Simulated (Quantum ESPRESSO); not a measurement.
# Dielectric function and optical constants of CsBr, part 2 of 3

Aim: the dielectric function of CsBr, and the optical constants that follow from it. The cell comes from an older database entry, whose edges can differ from later determinations, mostly by under a per cent.

Quantum ESPRESSO 7.5; DFT, PBE, plane waves with norm-conserving potentials (PseudoDojo), scalar-relativistic, independent-particle optical response without local fields and without the non-local commutator.

So far. Step 2 (Ground state): There is a gap, 4.53 eV on this mesh (points off the mesh can give less), so no carriers' term is needed.

The database entry behind the starting cell differs from later determinations by our own check (0.1 to 0.3 % short, probably kX units), so it need not match the best structure at ambient conditions.

## 3. Ground state with the final occupations

Level of this step: DFT, PBE, plane waves with norm-conserving potentials (PseudoDojo), scalar-relativistic, ground state (Quantum ESPRESSO).

The ground state once more, with the occupations that the first run showed to fit.

Contents of scf.in:

```
&control
  calculation = 'scf'
  prefix = 'x'
  outdir = './tmp'
  pseudo_dir = './'
  verbosity = 'high'
/
&system
  ibrav = 0
  nat = 2
  ntyp = 2
  ecutwfc = 70
  occupations = 'fixed'
/
&electrons
  conv_thr = 1e-09
  electron_maxstep = 100
/
ATOMIC_SPECIES
  Cs 1.0 Cs.upf
  Br 1.0 Br.upf
CELL_PARAMETERS angstrom
  4.286000000000 0.000000000000 0.000000000000
  0.000000000000 4.286000000000 0.000000000000
  0.000000000000 0.000000000000 4.286000000000
ATOMIC_POSITIONS crystal
  Cs 0.000000000000 0.000000000000 0.000000000000
  Br 0.500000000000 0.500000000000 0.500000000000
K_POINTS automatic
  5 5 5 0 0 0
```

Run with:

```bash
> mpirun -n 4 pw.x -nk 4 -in scf.in
```

What it wrote:

```text
[banner, memory and clock lines left out]

     using ibrav=0 with symmetry is DISCOURAGED, use correct ibrav instead

     G-vector sticks info

     bravais-lattice index     =            0
     lattice parameter (alat)  =       8.0994  a.u.
     unit-cell volume          =     531.3163 (a.u.)^3
     number of atoms/cell      =            2
     number of atomic types    =            2
     number of electrons       =        16.00
     number of Kohn-Sham states=            8
     kinetic-energy cutoff     =      70.0000  Ry
     charge density cutoff     =     280.0000  Ry
     scf convergence threshold =      1.0E-09
     mixing beta               =       0.7000
     number of iterations used =            8  plain     mixing
     Exchange-correlation= PBE
                           (   1   4   3   4   0   0   0)

     celldm(1)=   8.099366  celldm(2)=   0.000000  celldm(3)=   0.000000
     celldm(4)=   0.000000  celldm(5)=   0.000000  celldm(6)=   0.000000

     crystal axes: (cart. coord. in units of alat)
               a(1) = (   1.000000   0.000000   0.000000 )
               a(2) = (   0.000000   1.000000   0.000000 )
               a(3) = (   0.000000   0.000000   1.000000 )

     reciprocal axes: (cart. coord. in units 2 pi/alat)
               b(1) = (  1.000000  0.000000  0.000000 )
               b(2) = (  0.000000  1.000000  0.000000 )
               b(3) = (  0.000000  0.000000  1.000000 )

     ./Cs.upf
     Pseudo is Norm-conserving + core correction, Zval =  9.0
     Generated using ONCVPSP code by D. R. Hamann
     Using radial grid of 2414 points,  8 beta functions with:
                l(1) =   0
                l(2) =   0
                l(3) =   1
                l(4) =   1
                l(5) =   2
                l(6) =   2
                l(7) =   3
                l(8) =   3

     ./Br.upf
     Pseudo is Norm-conserving + core correction, Zval =  7.0
     Generated using ONCVPSP code by D. R. Hamann
     Using radial grid of 1098 points,  6 beta functions with:
                l(1) =   0
                l(2) =   0
                l(3) =   1
                l(4) =   1
                l(5) =   2
                l(6) =   2

     atomic species   valence    mass     pseudopotential
     Cs                9.00     1.00000     Cs( 1.00)
     Br                7.00     1.00000     Br( 1.00)

     48 Sym. Ops., with inversion, found

                                    s                        frac. trans.

     [... symmetry matrices left out ...]
   Cartesian axes

     site n.     atom                  positions (alat units)
         1        Cs     tau(   1) = (   0.0000000   0.0000000   0.0000000  )
         2        Br     tau(   2) = (   0.5000000   0.5000000   0.5000000  )

   Crystallographic axes

     site n.     atom                  positions (cryst. coord.)
         1        Cs     tau(   1) = (  0.0000000  0.0000000  0.0000000  )
         2        Br     tau(   2) = (  0.5000000  0.5000000  0.5000000  )

     number of k points=    10
                       cart. coord. in units 2pi/alat
        k(    1) = (   0.0000000   0.0000000   0.0000000), wk =   0.0160000
        k(    2) = (   0.0000000   0.0000000   0.2000000), wk =   0.0960000
        k(    3) = (   0.0000000   0.0000000   0.4000000), wk =   0.0960000
        k(    4) = (   0.0000000   0.2000000   0.2000000), wk =   0.1920000
        k(    5) = (   0.0000000   0.2000000   0.4000000), wk =   0.3840000
        k(    6) = (   0.0000000   0.4000000   0.4000000), wk =   0.1920000
        k(    7) = (   0.2000000   0.2000000   0.2000000), wk =   0.1280000
        k(    8) = (   0.2000000   0.2000000   0.4000000), wk =   0.3840000
        k(    9) = (   0.2000000   0.4000000   0.4000000), wk =   0.3840000
        k(   10) = (   0.4000000   0.4000000   0.4000000), wk =   0.1280000

                       cryst. coord.
        k(    1) = (   0.0000000   0.0000000   0.0000000), wk =   0.0160000
        k(    2) = (   0.0000000   0.0000000   0.2000000), wk =   0.0960000
        k(    3) = (   0.0000000   0.0000000   0.4000000), wk =   0.0960000
        k(    4) = (   0.0000000   0.2000000   0.2000000), wk =   0.1920000
        k(    5) = (   0.0000000   0.2000000   0.4000000), wk =   0.3840000
        k(    6) = (   0.0000000   0.4000000   0.4000000), wk =   0.1920000
        k(    7) = (   0.2000000   0.2000000   0.2000000), wk =   0.1280000
        k(    8) = (   0.2000000   0.2000000   0.4000000), wk =   0.3840000
        k(    9) = (   0.2000000   0.4000000   0.4000000), wk =   0.3840000
        k(   10) = (   0.4000000   0.4000000   0.4000000), wk =   0.1280000

     Dense  grid:    42115 G-vectors     FFT dimensions: (  45,  45,  45)

     Initial potential from superposition of free atoms

     starting charge      15.9618, renormalised to      16.0000
     Starting wfcs are    9 randomized atomic wfcs

     Self-consistent Calculation

     iteration #  1     ecut=    70.00 Ry     beta= 0.70
     Davidson diagonalization with overlap

            59 MiB given to the printing process from OS
            28 MiB allocation reported by mallinfo(arena+hblkhd)
------------------
     ethr =  1.00E-02,  avg # of iterations =  1.1

     Threshold (ethr) on eigenvalues was too large:
     Diagonalizing with lowered threshold

     Davidson diagonalization with overlap

            62 MiB given to the printing process from OS
            30 MiB allocation reported by mallinfo(arena+hblkhd)
------------------
     ethr =  3.98E-04,  avg # of iterations =  1.9

     total energy              =     -78.45716948 Ry
     estimated scf accuracy    <       0.05547668 Ry

     iteration #  2     ecut=    70.00 Ry     beta= 0.70
     Davidson diagonalization with overlap

            73 MiB given to the printing process from OS
            42 MiB allocation reported by mallinfo(arena+hblkhd)
------------------
     ethr =  3.47E-04,  avg # of iterations =  2.3

     total energy              =     -78.47617624 Ry
     estimated scf accuracy    <       0.01382115 Ry

     iteration #  3     ecut=    70.00 Ry     beta= 0.70
     Davidson diagonalization with overlap

            74 MiB given to the printing process from OS
            43 MiB allocation reported by mallinfo(arena+hblkhd)
------------------
     ethr =  8.64E-05,  avg # of iterations =  2.0

     total energy              =     -78.47837365 Ry
     estimated scf accuracy    <       0.00034795 Ry

     iteration #  4     ecut=    70.00 Ry     beta= 0.70
     Davidson diagonalization with overlap

            75 MiB given to the printing process from OS
            45 MiB allocation reported by mallinfo(arena+hblkhd)
------------------
     ethr =  2.17E-06,  avg # of iterations =  5.0

     total energy              =     -78.47857967 Ry
     estimated scf accuracy    <       0.00012728 Ry

     iteration #  5     ecut=    70.00 Ry     beta= 0.70
     Davidson diagonalization with overlap

            77 MiB given to the printing process from OS
            46 MiB allocation reported by mallinfo(arena+hblkhd)
------------------
     ethr =  7.96E-07,  avg # of iterations =  2.7

     total energy              =     -78.47861404 Ry
     estimated scf accuracy    <       0.00000035 Ry

     iteration #  6     ecut=    70.00 Ry     beta= 0.70
     Davidson diagonalization with overlap

            78 MiB given to the printing process from OS
            47 MiB allocation reported by mallinfo(arena+hblkhd)
------------------
     ethr =  2.21E-09,  avg # of iterations = 11.2

     total energy              =     -78.47861782 Ry
     estimated scf accuracy    <       0.00000181 Ry

     iteration #  7     ecut=    70.00 Ry     beta= 0.70
     Davidson diagonalization with overlap

            79 MiB given to the printing process from OS
            49 MiB allocation reported by mallinfo(arena+hblkhd)
------------------
     ethr =  2.21E-09,  avg # of iterations =  2.9

     total energy              =     -78.47861804 Ry
     estimated scf accuracy    <       0.00000008 Ry

     iteration #  8     ecut=    70.00 Ry     beta= 0.70
     Davidson diagonalization with overlap

            81 MiB given to the printing process from OS
            50 MiB allocation reported by mallinfo(arena+hblkhd)
------------------
     ethr =  4.87E-10,  avg # of iterations =  3.0

     total energy              =     -78.47861807 Ry
     estimated scf accuracy    <          4.6E-09 Ry

     iteration #  9     ecut=    70.00 Ry     beta= 0.70
     Davidson diagonalization with overlap

            82 MiB given to the printing process from OS
            51 MiB allocation reported by mallinfo(arena+hblkhd)
------------------
     ethr =  2.90E-11,  avg # of iterations =  5.2

     End of self-consistent calculation

          k = 0.0000 0.0000 0.0000 (  5257 PWs)   bands (ev):

   -16.6365  -9.2380  -3.2271  -3.2271  -3.2271   3.1297   3.1297   3.1297

     occupation numbers
     1.0000   1.0000   1.0000   1.0000   1.0000   1.0000   1.0000   1.0000

          k = 0.0000 0.0000 0.2000 (  5245 PWs)   bands (ev):

   -16.6180  -9.2432  -3.3706  -3.1909  -3.1909   2.5838   3.0601   3.0601

     occupation numbers
     1.0000   1.0000   1.0000   1.0000   1.0000   1.0000   1.0000   1.0000

          k = 0.0000 0.0000 0.4000 (  5234 PWs)   bands (ev):

   -16.5878  -9.2539  -3.5767  -3.1307  -3.1307   1.9089   2.9428   2.9428

     occupation numbers
     1.0000   1.0000   1.0000   1.0000   1.0000   1.0000   1.0000   1.0000

          k = 0.0000 0.2000 0.2000 (  5263 PWs)   bands (ev):

   -16.6005  -9.2330  -3.4429  -3.3013  -3.1593   2.4619   2.8779   3.0383

     occupation numbers
     1.0000   1.0000   1.0000   1.0000   1.0000   1.0000   1.0000   1.0000

          k = 0.0000 0.2000 0.4000 (  5242 PWs)   bands (ev):

   -16.5718  -9.2180  -3.6431  -3.3737  -3.1069   2.1350   2.7834   2.9971

     occupation numbers
     1.0000   1.0000   1.0000   1.0000   1.0000   1.0000   1.0000   1.0000

          k = 0.0000 0.4000 0.4000 (  5262 PWs)   bands (ev):

   -16.5455  -9.1584  -3.7647  -3.7136  -3.0676   2.4511   2.5962   3.0886

     occupation numbers
     1.0000   1.0000   1.0000   1.0000   1.0000   1.0000   1.0000   1.0000

     [... further k points left out ...]

     highest occupied level (ev):     3.1297

!    total energy              =     -78.47861807 Ry
     estimated scf accuracy    <          6.0E-10 Ry

     The total energy is the sum of the following terms:
     one-electron contribution =      -5.04750820 Ry
     hartree contribution      =       8.82679438 Ry
     xc contribution           =     -24.24193180 Ry
     ewald contribution        =     -58.01597245 Ry

     convergence has been achieved in   9 iterations

     XML data file, charge density, pseudopotentials, collected wavefunctions

                                        0.00s GPU  (     139 calls)
```

Elapsed: 4 s, on 4 MPI ranks of Arm Neoverse V1, shared host; peak memory 0.08 GiB.

## 4. Bands on the whole mesh, 8×8×8

At the fixed density, many empty bands are solved on the mesh of the response, since the spectrum sums over them.

This step: DFT, PBE, plane waves with norm-conserving potentials (PseudoDojo), scalar-relativistic, bands at fixed density (Quantum ESPRESSO 7.5).

nscf.in, as its differences from scf.in of step 3:

```diff
@@ -1,3 +1,3 @@
 &control
-  calculation = 'scf'
+  calculation = 'nscf'
   prefix = 'x'
@@ -5,3 +5,2 @@
   pseudo_dir = './'
-  verbosity = 'high'
 /
@@ -13,2 +12,5 @@
   occupations = 'fixed'
+  nbnd = 39
+  nosym = .true.
+  noinv = .true.
 /
@@ -17,2 +19,3 @@
   electron_maxstep = 100
+  diago_full_acc = .true.
 /
@@ -29,2 +32,2 @@
 K_POINTS automatic
-  5 5 5 0 0 0
+  8 8 8 0 0 0
```

Run with:

```bash
> mpirun -n 4 pw.x -nk 4 -in nscf.in
```

What it wrote:

```text
[banner, memory and clock lines left out]

     Atomic positions and unit cell read from directory:

     G-vector sticks info

     bravais-lattice index     =            0
     lattice parameter (alat)  =       8.0994  a.u.
     unit-cell volume          =     531.3163 (a.u.)^3
     number of atoms/cell      =            2
     number of atomic types    =            2
     number of electrons       =        16.00
     number of Kohn-Sham states=           39
     kinetic-energy cutoff     =      70.0000  Ry
     charge density cutoff     =     280.0000  Ry
     Exchange-correlation= PBE
                           (   1   4   3   4   0   0   0)

     celldm(1)=   8.099366  celldm(2)=   0.000000  celldm(3)=   0.000000
     celldm(4)=   0.000000  celldm(5)=   0.000000  celldm(6)=   0.000000

     crystal axes: (cart. coord. in units of alat)
               a(1) = (   1.000000   0.000000   0.000000 )
               a(2) = (   0.000000   1.000000   0.000000 )
               a(3) = (   0.000000   0.000000   1.000000 )

     reciprocal axes: (cart. coord. in units 2 pi/alat)
               b(1) = (  1.000000  0.000000  0.000000 )
               b(2) = (  0.000000  1.000000  0.000000 )
               b(3) = (  0.000000  0.000000  1.000000 )

     ./Cs.upf
     Pseudo is Norm-conserving + core correction, Zval =  9.0
     Generated using ONCVPSP code by D. R. Hamann
     Using radial grid of 2414 points,  8 beta functions with:
                l(1) =   0
                l(2) =   0
                l(3) =   1
                l(4) =   1
                l(5) =   2
                l(6) =   2
                l(7) =   3
                l(8) =   3

     ./Br.upf
     Pseudo is Norm-conserving + core correction, Zval =  7.0
     Generated using ONCVPSP code by D. R. Hamann
     Using radial grid of 1098 points,  6 beta functions with:
                l(1) =   0
                l(2) =   0
                l(3) =   1
                l(4) =   1
                l(5) =   2
                l(6) =   2

     atomic species   valence    mass     pseudopotential
     Cs                9.00     1.00000     Cs( 1.00)
     Br                7.00     1.00000     Br( 1.00)

     No symmetry found

   Cartesian axes

     site n.     atom                  positions (alat units)
         1        Cs     tau(   1) = (   0.0000000   0.0000000   0.0000000  )
         2        Br     tau(   2) = (   0.5000000   0.5000000   0.5000000  )

     number of k points=   512

     Number of k-points >= 100: set verbosity='high' to print them.

     Dense  grid:    42115 G-vectors     FFT dimensions: (  45,  45,  45)

     The potential is recalculated from file :

     Starting wfcs are    9 randomized atomic wfcs +   30 random wfcs

     Band Structure Calculation
     Davidson diagonalization with overlap
     c_bands:  1 eigenvalues not converged
     c_bands:  1 eigenvalues not converged
     c_bands:  1 eigenvalues not converged

     ethr =  6.25E-12,  avg # of iterations = 61.1

     End of band structure calculation

     Number of k-points >= 100: set verbosity='high' to print the bands.

     highest occupied, lowest unoccupied level (ev):     3.1299    7.6572

     XML data file, pseudopotentials, collected wavefunctions

                                        0.00s GPU  (    8347 calls)

[... left out ...]
nverged
     c_bands:  1 eigenvalues not converged

     ethr =  6.25E-12,  avg # of iterations = 61.1

     End of band structure calculation

     Number of k-points >= 100: set verbosity='high' to print the bands.

     highest occupied, lowest unoccupied level (ev):     3.1299    7.6572

     XML data file, pseudopotentials, collected wavefunctions

                                        0.00s GPU  (    8347 calls)
```

Elapsed: 8.8 min, on 4 MPI ranks; peak memory 0.07 GiB.

## 5. Dielectric function

With the density converged, the vertical transitions are summed over the zone.

This step: DFT, PBE, plane waves with norm-conserving potentials (PseudoDojo), scalar-relativistic, independent-particle optical response without local fields and without the non-local commutator (Quantum ESPRESSO 7.5).

Contents of epsilon.in:

```
&inputpp
  prefix = 'x'
  outdir = './tmp'
  calculation = 'eps'
/
&energy_grid
  smeartype = 'gauss'
  intersmear = 0.3
  wmin = 0.0
  wmax = 22
  nw = 500
/
```

Run with:

```bash
> mpirun -n 4 epsilon.x -nk 4 -in epsilon.in
```

What it wrote:

```text
[banner, memory and clock lines left out]

     Broadcasting variables...

     IMPORTANT: XC functional enforced from input :
     Exchange-correlation= PBE
                           (   1   4   3   4   0   0   0)
     Any further DFT definition will be discarded

     G-vector sticks info

     Fermi energy [eV] is:  3.12986
     The system is a dielectric...
     metallic system: redefining wmin =     0.000000

     Performing eps calculation...

     xx,yy,zz plasmon frequences [eV] are:    14.927868795   14.927868486   14.927868240
```

Wall time 1.9 s (4 MPI ranks); peak memory 0.05 GiB; 7.2 s of CPU time.

Numbers from this step:

* electronic dielectric constant ε∞, mean over x, y and z (by symmetry where fewer were run): 3.165
* main peak of Im epsilon, first axis: 6.649 eV

The Im ε, any direction has structure finer than the step of the table below, so its rows give means over 1 eV, whole bins alone (the curve runs from 0 to 22 eV). Peaks (eV: height): 6.7: 4.96, 8.3: 4.32, 12.1: 3.70.

Values under the direct gap are tails of Lorentzian lines. Im ε, any direction against photon energy; means over each step:

| photon energy (eV) | Im ε, any direction |
| --- | --- |
| 1 | 0.0104 |
| 2 | 0.0240 |
| 3 | 0.0476 |
| 4 | 0.126 |
| 5 | 0.798 |
| 6 | 3.32 |
| 7 | 3.77 |
| 8 | 3.76 |
| 9 | 2.52 |
| 10 | 1.23 |
| 11 | 1.27 |
| 12 | 3.16 |
| 13 | 2.91 |
| 14 | 2.46 |
| 15 | 2.24 |
| 16 | 1.23 |
| 17 | 0.854 |
| 18 | 0.757 |
| 19 | 0.584 |
| 20 | 0.382 |
| 21 | 0.318 |

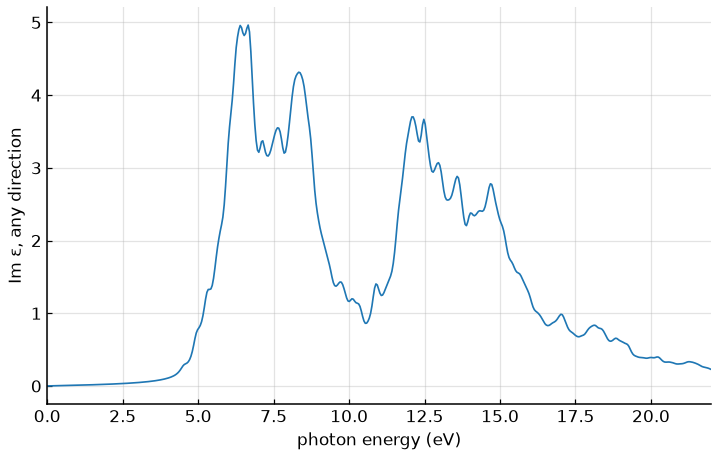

Im ε, any direction, plotted against photon energy.

(Continued in part 3 of 3.)

[Machine, clock, banner and «Message from routine» lines are left out of the logs.]

[Logs are printed without paths, hosts, clocks, repeated set-up lines and the standing remarks that a program may print on its own settings, such as how far it seeks lower states.]

[Hosts, paths, dates, database ids (printed as entryN), source tags and the programs' standing remarks are cut or masked in the printed files.]
